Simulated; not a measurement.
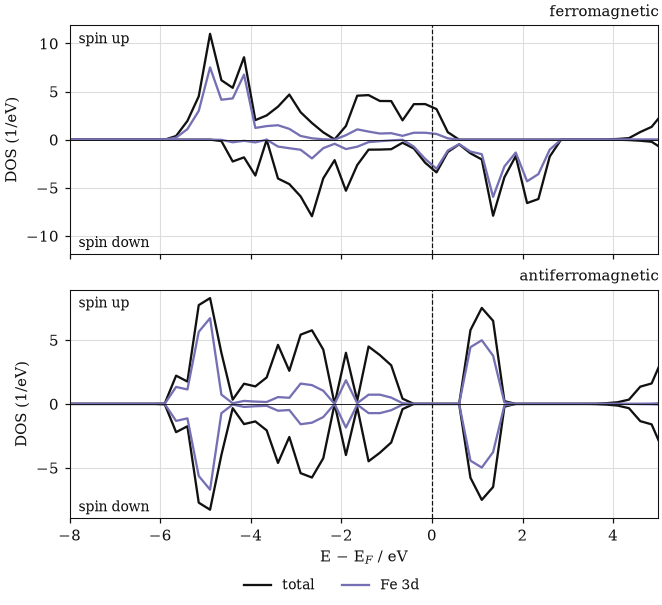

Spin-resolved densities of states of KFeS$_{2}$, space group C2/c, 8 atoms in the cell, a database entry, rescaled, in two magnetic states on the same cell (spin down negative; each from its own Fermi level). Method: DFT with r2SCAN, PAW plane waves, spin-polarised, 3×3×4 k mesh, 500 eV cutoff, Fermi-Dirac smearing of 0.1 eV.

Question: How does the magnetic order change the electronic structure?

Answer: Ferromagnetic: net moment 8.2 μB, local moments 8.4 μB in all, metal; antiferromagnetic: net moment 0.0 μB, local moments 7.7 μB in all, gap 1.38 eV.

Question: Which of these states is lowest in energy?

Answer: The antiferromagnetic one; the ferromagnetic state lies 146 meV an atom higher. Other orders weren't compared here.

Run times: of two timed runs behind this (inputs of 8 atoms), the shorter took 4.4 min of wall time and the longer 5.8 min, on one thread (processor not recorded). The program was a development build.
